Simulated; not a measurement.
# Na_Zn in ZnS (F-43m), charge +1, part 2 of 2

How does the lattice of ZnS (F-43m) respond to Na_Zn at charge +1, and which states lie at the filling edge? The model is a cell of 54 host atoms with 1 Zn taken out and 1 Na put in.

Plane-wave PAW DFT, r2SCAN; relaxation and single points of a defect supercell at fixed charge in a uniform background.

So far: Set-up; Geometry, r2SCAN.

### Step 2. Geometry, r2SCAN (continued)

Level of this step: plane-wave PAW DFT, r2SCAN; relaxation of all atoms of a defect supercell at fixed charge in a uniform background; PAW set soft_1.

Step by step:

```csv
step,energy less that of the first step (eV),largest force component (eV/Å)
1,0.0000,1.6615
2,-0.9657,0.7930
3,-1.2763,0.0711
4,-1.2820,0.0187
```

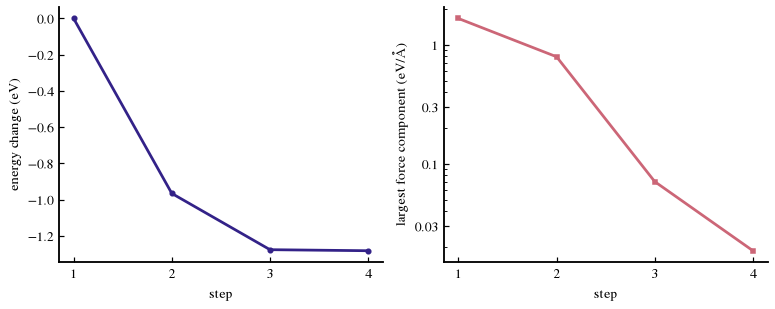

Energy and largest force along the relaxation.

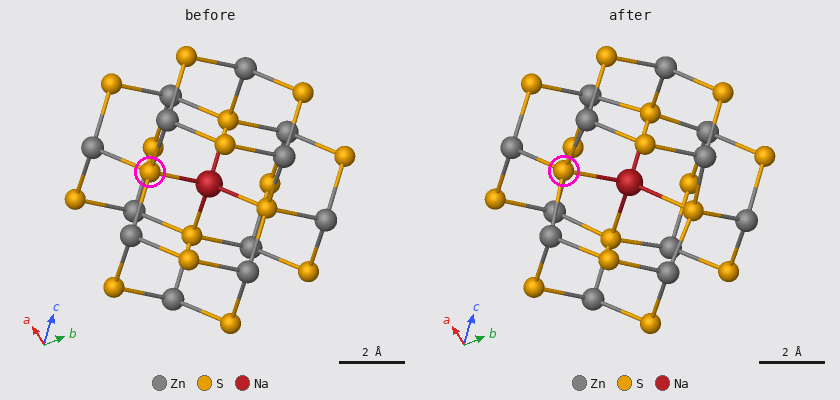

Before and after: the atoms that start within 5 Å of the centre. S40, which moves most, is ringed if it is among them.

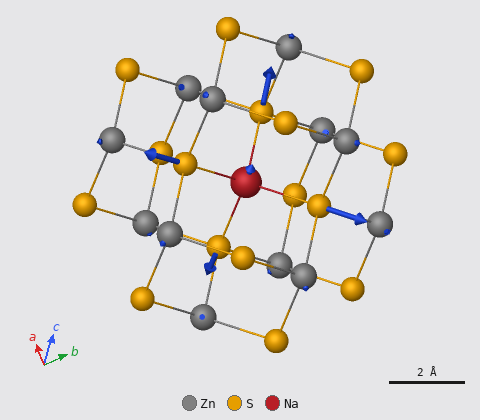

Displacements in the relaxation from the typed sites near the centre, exaggerated, the mean shift taken out; the longest in the cell stands for 0.26 Å.

The atoms that moved most (Å, from the sites as typed, ahead of the random displacement, the mean shift of all atoms taken out):

```csv
atom,dx,dy,dz,length
S40,-0.153,0.150,0.150,0.262
S28,0.148,-0.150,0.146,0.257
S24,0.147,0.146,-0.149,0.255
S22,-0.088,-0.088,-0.089,0.153
Na47,0.033,0.039,0.042,0.066
Zn9,-0.027,-0.012,0.010,0.031
Zn35,0.008,-0.026,-0.014,0.031
Zn25,0.007,-0.012,-0.027,0.031
```

The largest force component ends at 0.0187 eV/Å, within the tolerance of 0.02 eV/Å. The energy fell by 1.28 eV, counted from the randomly displaced start.

Neighbours of Na47 at the end:

```csv
atom,distance (Å)
S22,2.553
S40,2.569
S28,2.571
S24,2.572
Zn11,3.780
Zn53,3.785
Zn43,3.785
Zn9,3.832
Zn5,3.833
Zn51,3.834
Zn37,3.837
Zn35,3.841
Zn25,3.843
Zn45,3.863
Zn41,3.867
Zn29,3.872
```

### Step 3. Levels and charges at this geometry

The relaxed structure is kept and the sampling changed to a 2×2×2 shifted mesh. This run also reports how far each state near the gap is spread, and the spin density at the nuclei.

The sampling is now a 2×2×2 shifted mesh.

Input file qp1_M2.point/input.yaml:

```yaml
crystal:
  checkpoint: "../qp1_M2.relax.run"
  host: checkpoint
total_charge: 1
basis:
  ecutwfc: 500
  xc_grid: 2
hamiltonian:
  xc: r2scan
  pseudopotentials: { kind: paw, paw: { folder: soft_1 } }
kpoints:
  mp_grid: { grid: [2, 2, 2], shift: [0.5, 0.5, 0.5] }
magnetization:
  spin_polarized: true
  initial_magnetization: 2
  spin_locking: { lock_magnetization: hard }
scf:
  occupations: { method: fermi_dirac, width: 0.01 }
  max_iter: 60
output:
  forces: true
  eigenvalues: true
  charged_corrections:
    epsilon: 6.09
    static_epsilon: 9.21
    defect_position: [0.666667, 0.333333, 0.666667]
  eigenstates: { localisation: true }
  populations: true
  efg: {}
checkpoint:
  read: "../qp1_M2.relax.run"
  write: "../qp1_M2.point.run"
  compress: false
  write_wavefunctions: false
  write_every: 100000
```

Started as:

```console
$ dft run input.yaml --threads 4 --pin off --max-ram 15073MiB --backend cpu --events-out ev --progress --plain --runs-dir out
```

Numbers of over 12 decimals in the logs are rounded to 6 here.

What it wrote:

```text
[...]
crystal.checkpoint: the structure is that of <dir>, a `relax` run, at its step 4: its result, under r2scan at a charge of 1 e; 54 atoms read, 0 with a starting moment; crystal.structure_sha256 for this input is
[...]
Crystal: 54 atoms, lattice volume = 1057.178 Å³
Basis set: ecut = 500 eV, 26813 PW (Γ), exchange–correlation on 180×180×180 points (8 copies of the dense FFT grid, shifted against one another)
Bands: 296, of which v1, the nominal top of the filled ones, is band 241 counted from 1 (240 counted from 0)
Symmetry: 1 space group operations
[...]
k-points: 4 of 8 (time reversal used)
[...]
Stability of the state it starts from, as read at its close in the collinear treatment: not read, because the mixer in use, unlike msr1, does not test its closes by its own steps (another_mixer); its run was given moments
Starting moments: Σ|m| = 2 μB on 54 of 54 sites; this step starts from the density that it was given
[...]
SCF iter  15: F=-112469.917205 eV  HF=-112469.917205 eV  |F-HF|=4.90e-9  |Δ(HF+E_count)|=   1.82e-9  Δρ=5.51e-7 (↑4.90e-7 ↓5.51e-7)  dr2=9.67e-9  dr2_τ=8.89e-11  dr2_m=3.54e-10  M=2.000 μB ∫|m|=2.215 μB  ethr=6.49e-12  ⟨swp⟩=3.0  Hψ=6107  notcnv=0
SCF 1 converged in 15 iterations: F = -112469.917205 eV  dr2 = 9.67e-9
[...]
this state was not tested for a lower state beside it, because the mixer in use, unlike msr1, does not test its closes by its own steps (another_mixer; see scf.mixing.algorithm and scf.lower_state_search)
SCF converged after 15 iterations
Magnetization: 2.0000 μB (242.0000 up, 240.0000 down)
Absolute magnetization: 2.2249 μB (∫|ρ↑−ρ↓|, with the PAW one-centre terms)
[...]
Per-site moments (μB) at R_I (Å): [(0.00334231, 0.960445), (0.073022, 0.959560), (0.00344939, 0.960805), [... 51 left out ...]
Free energy (F): -112469.917205 eV
[...]
Internal energy: -112469.916429 eV  (E = F + TS)
E sigma→0 (E₀):  -112469.916817 eV
Entropy (-TS):   -0.000776 eV (-0.014 meV/atom)
Fermi energy:    5.350006 (↑ 7.053377, ↓ 5.246685) eV
[...]
--- Forces (eV/Å), atoms counted from 1 ---
  atom   1  Zn     0.02043878     0.01134947     0.02381345
  atom   2  S     -0.01730382     0.01264440    -0.01913797
  [... 19 atoms left out ...]
  atom  22  S     -0.08408648    -0.08548907    -0.08312367
  [... 1 atom left out ...]
  atom  24  S     -0.05000507    -0.05355541    -0.01874058
  [... 3 atoms left out ...]
  atom  28  S     -0.04807529    -0.02088296    -0.05329407
  atom  29  Zn     0.19250771     0.00905922     0.00494172
  [... 10 atoms left out ...]
  atom  40  S     -0.01856142    -0.04875255    -0.04820286
  atom  41  Zn     0.00641996     0.18857916     0.00078829
  [... 1 atom left out ...]
  atom  43  Zn     0.01725545     0.01562128     0.13950499
  [... 1 atom left out ...]
  atom  45  Zn     0.00010168    -0.00124547     0.18730580
  [... 1 atom left out ...]
  atom  47  Na     0.06102752     0.05494730     0.05076916
  [... 5 atoms left out ...]
  atom  53  Zn     0.01974294     0.14511691     0.01914553
  [... 1 atom left out ...]
  max |Σ_I F_I| component: 1.54e-3 eV/Å
--- PAW observables at the nuclei: V_zz in 10²¹ V/m², potentials from the cell's mean, atoms counted from 1 ---
  [... 42 lines on atoms farther from the defect left out ...]
  atom  22  S  V_zz =    -3.587652   η = 0.0027   by run symmetry: allowed
            electrostatic potential = -1632.788079 V   contact ρ = 19866.250606 e/Å³   contact ρ_s (e/Å³): all electrons +0.310471, valence +0.271321
  [... 2 lines on atoms farther from the defect left out ...]
  atom  24  S  V_zz =    -4.110458   η = 0.1093   by run symmetry: allowed
[...]
atom  28  S  V_zz =    -4.121240   η = 0.1060   by run symmetry: allowed
[...]
atom  29  Zn V_zz =    -1.356910   η = 0.3346   by run symmetry: allowed
[...]
atom  40  S  V_zz =    -4.127763   η = 0.1057   by run symmetry: allowed
[...]
atom  41  Zn V_zz =    -1.363325   η = 0.3069   by run symmetry: allowed
[...]
atom  43  Zn V_zz =    -1.482442   η = 0.0771   by run symmetry: allowed
[...]
atom  45  Zn V_zz =    -1.390703   η = 0.2888   by run symmetry: allowed
[...]
atom  47  Na V_zz =    +0.062427   η = 0.4547   by run symmetry: allowed
[...]
atom  53  Zn V_zz =    -1.503249   η = 0.0445   by run symmetry: allowed
[...]
--- Charged-cell corrections in eV (Makov–Payne, q = +1.000 e, ε = 6.090 of the electrons, 9.210 with the ions) ---
[...]
E_corr1          = +0.335193  (monopole, q²α_M/2εL)
  F Makov-Payne    = n/a  (the rows are of the electrons' constant alone; dft place-levels tells what screens the charge)
[...]
--- Band table (eV; the first three rows and the last of 8) ---
[...]
[... further k-points left out ...]
--- Löwdin populations: 54 sites ---
  site symbol       q [e]    m [muB]
     0     Zn     10.6706     0.0006
     1      S      7.0659     0.1123
  [... 19 atoms left out ...]
    21      S      7.0454     0.1909
  [... 1 atom left out ...]
    23      S      7.0495     0.2002
  [... 3 atoms left out ...]
    27      S      7.0497     0.2000
    28     Zn     10.6616     0.0023
  [... 10 atoms left out ...]
    39      S      7.0498     0.2006
    40     Zn     10.6617     0.0023
  [... 1 atom left out ...]
    42     Zn     10.6611     0.0021
  [... 1 atom left out ...]
    44     Zn     10.6619     0.0023
  [... 1 atom left out ...]
    46     Na      8.3950    -0.0054
  [... 5 atoms left out ...]
    52     Zn     10.6613     0.0021
  [... 1 atom left out ...]
  spilling = 0.010179 (of n_electrons = 482.000000)
```

The job ended after 8.5 min (4 threads of Arm Neoverse V1, shared host; peak memory 8.1 GiB).

Reading the cycles: dr2 is the Hartree energy of the density residual (eV), the measure of convergence; HF is the Harris–Foulkes estimate of the energy, which meets the free energy F at convergence.

Under r2SCAN at a 2×2×2 shifted mesh the largest force component on this structure is 0.19 eV/Å, so it isn't at rest in these settings.

From eigenstates.tsv, first k-point; energies on the run's zero. The participation number counts the atoms that a state is spread over, of 54; bands count from 0.

```csv
spin,band,energy (eV),occupation,participation,largest share on,share
down,234,4.869,1.00,32.1,S24,0.05
down,235,4.943,1.00,31.6,S46,0.06
down,236,4.944,1.00,31.6,S30,0.07
down,237,5.112,1.00,11.8,S22,0.24
down,238,5.181,1.00,22.6,S24,0.12
down,239,5.181,1.00,22.5,S40,0.15
down,240,5.529,0.00,25.1,S24,0.11
down,241,5.530,0.00,25.1,S40,0.13
down,242,8.722,0.00,51.2,Zn15,0.03
down,243,9.430,0.00,44.9,Zn3,0.03
down,244,9.607,0.00,37.9,Zn21,0.07
up,236,4.846,1.00,27.7,S40,0.09
up,237,4.942,1.00,34.0,S22,0.10
up,238,5.033,1.00,28.5,S24,0.10
up,239,5.034,1.00,28.5,S40,0.11
up,240,5.406,1.00,40.2,S24,0.05
up,241,5.406,1.00,40.2,S40,0.05
up,242,8.694,0.00,51.3,Zn15,0.03
up,243,9.409,0.00,44.3,Zn45,0.03
up,244,9.587,0.00,37.2,Zn21,0.07
up,245,9.727,0.00,48.9,Zn27,0.04
up,246,9.727,0.00,49.0,Zn39,0.04
```

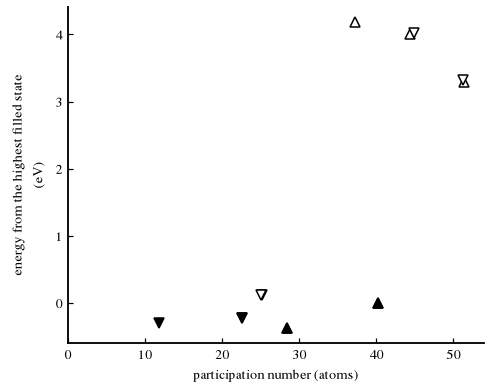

States next to the filling edge at the first k-point: energy against spread. Filled marks are occupied, open marks empty; triangles up and down are the spins.

Under r2SCAN at the first k-point of a 2×2×2 shifted mesh, the highest filled state is spin up, spread over 40 of 54 atoms, and the lowest empty one, 0.12 eV above it, is spin down, spread over 25 of 54 atoms.

Löwdin populations of the atoms near the centre, and their excess over far atoms of the same element, which can also hold differences between inequivalent host sites (the log counts sites from 0):

```csv
atom,distance from the centre (Å),electrons,excess
Na47,0.06,8.395,-
S22,2.49,7.045,-0.044
S24,2.58,7.050,-0.040
S28,2.59,7.050,-0.039
S40,2.60,7.050,-0.039
Zn29,3.82,10.662,-0.008
Zn45,3.82,10.662,-0.008
Zn41,3.82,10.662,-0.008
```

The largest moments in the atoms' spheres: S40 0.12, S24 0.12, S28 0.12, S22 0.12, S16 0.07, S2 0.07 μB.

Contact couplings A = (2/3) μ0 ge μB gN μN ρs / (2S h), for each element's most abundant magnetic isotope:

```csv
atom,isotope,distance from the centre (Å),contact spin density (e/Å³),A (MHz)
S40,33S,2.60,0.348,8.9
S24,33S,2.58,0.346,8.8
S28,33S,2.59,0.346,8.8
S22,33S,2.49,0.310,7.9
Zn29,67Zn,3.82,-0.343,-7.1
Zn41,67Zn,3.82,-0.342,-7.1
Zn45,67Zn,3.82,-0.342,-7.1
Zn5,67Zn,3.84,-0.336,-7.0
Zn25,67Zn,3.83,-0.335,-7.0
Zn9,67Zn,3.84,-0.335,-7.0
```

From the caveats of place-levels on the r2SCAN run of this state at a 2×2×2 shifted mesh, each cut to its opening words:

- charge +1 (2 μB): it parts from the run at its places by a charge that spreads by about 2 Å along one vector (1.6 Å or more is wide), by its potential at epsilon 6.09, taken for [...]
- charge +1 (2 μB): its alignment with the host at atomic sites is doubtful: the mean over the far sites moves by -0.0965 eV from their farther parts to their nearer, more than [...]
- charge +1 (2 μB): the host's ions (past the first shell or, of a walk that freed a part, those that it held) aren't shown at rest: they stand up to 0.030 Å off their sites, 0.74 [...]
- charge +1 (2 μB): its moments are held at its close (magnetization.spin_locking), by a field of 0.056 eV a Bohr magneton, and its energy and levels are of the state that this [...]
- charge +1 (2 μB): flagged: stability check not made

### Step 4. Results

```json
{
  "charge": "+1",
  "total moment": "2.00 μB, locked in the input",
  "energy over the lowest state of this charge, uncorrected": "0.05 eV",
  "energy gained in the first finished relaxation of this state as set up": "1.28 eV, from the randomly displaced start",
  "largest displacement from the ideal sites": "0.26 Å",
  "neighbours of Na47": "S 2.55, S 2.57, S 2.57, S 2.57, Zn 3.78, Zn 3.78, Zn 3.79, Zn 3.83, Zn 3.83, Zn 3.83, Zn 3.84, Zn 3.84, Zn 3.84 Å",
  "move of Na47 off its site": "0.07 Å",
  "highest filled state at the first k-point": "spin up, spread over 40 of 54 atoms",
  "lowest empty state at the first k-point": "0.12 eV above it, spin down, spread over 25 of 54 atoms",
  "largest moment in an atom's sphere": "0.12 μB on S40; 3 others come within a tenth of that"
}
```

**Reading.** At charge +1 the cell relaxes by 1.28 eV from its start (a figure that depends in part on that start) in its first finished relaxation; after the last one (r2SCAN) atoms stand up to 0.26 Å from the ideal sites; at the first k-point the highest filled state is spread over 40 of 54 atoms and the lowest empty one lies 0.12 eV above it. place-levels (r2SCAN) holds charge +1 at 0 μB (lowest) and 2 μB (0.07 eV over the lowest), and puts (+1/0) at 0.00 eV (with band filling) above the valence top, with a gap of 2.70 eV. Another run of this charge, with another spin or start, lies 0.05 eV lower under r2SCAN at a 2×2×2 shifted mesh, a margin that sampling or further relaxation can turn. The energy fell by 1.282 eV from the randomly displaced start; against the sites as typed, S40 ends farthest off, by 0.26 Å, once the mean shift is taken out. Under r2SCAN the spin or a carrier reads as spread out; as far as it is, those hyperfine couplings shrink as the cell grows and aren't those of a centre alone. What this leaves open: r2SCAN makes the gap too small and tends to spread out bound carriers; force components of up to 0.19 eV/Å remain in a run at the final settings.

[Logs are printed without paths, hosts, clocks, repeated set-up lines and the standing remarks that a program may print on its own settings, such as how far it seeks lower states.]

[Hosts, paths, dates, database ids (printed as entryN), source tags and the programs' standing remarks are cut or masked in the printed files.]

[A defect's name tells the site on which it was built; relaxed atoms can leave that site.]

[For some hosts the program warned that the k-mesh of the response run may be too coarse for force constants and the static dielectric constant; such warnings are not shown here.]
